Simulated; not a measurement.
# Spin waves in GdIn

GdIn in the tetragonal space group P4/mmm, a = 3.830 Å and c = 3.640 Å. Magnons computed with PBEsol with a Hubbard term (U − J = 6.0 eV on Gd, a chosen value on which the result depends), from exchange couplings between the atomic moments.

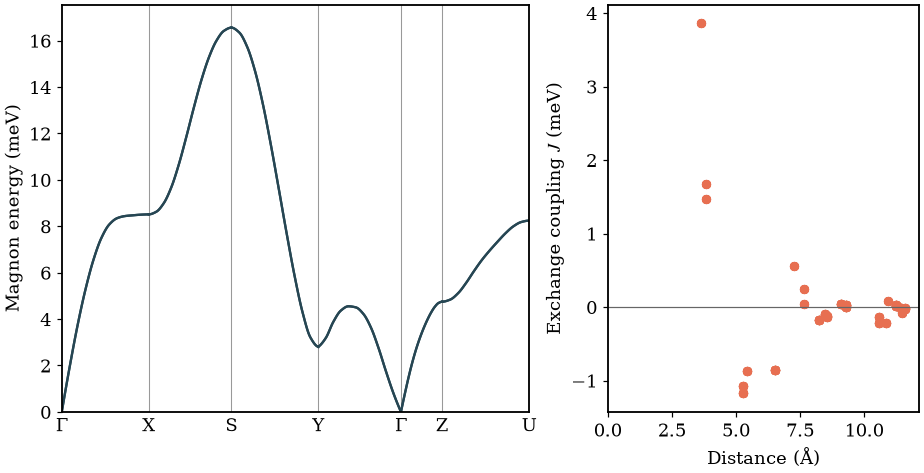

The order computed is antiferromagnetic, with moments of 7.29 μB on Gd. It is the lowest of the few orders that were tried for this material, which needn't be the order found in nature. Two branches, one for each magnetic atom of the cell and coinciding, reach up to 16.6 meV, at S. From Γ towards X the energy starts out roughly in proportion to the wavevector, as it should in an antiferromagnet. The right-hand panel shows the strongest couplings. The largest, 3.9 meV between Gd atoms 3.64 Å apart, favours parallel moments. Energies are minus the sum of J e·e′ over all pairs, each counted twice, with unit vectors e. The path runs in the Brillouin zone of the magnetic cell, which is smaller than that of the crystal. The calculation is adiabatic: no gap from magnetic anisotropy, and no damping, which in a metal can wash out the upper branches.

Run time: 17 min on 4 threads of Arm Neoverse V1, shared host (SCF, exchange couplings and bands, from a saved state, PBEsol+U, spin-polarised, GdIn, 4 atoms, k-mesh 10×5×10, cutoff 420 eV). The earlier runs whose files it reads are not counted.
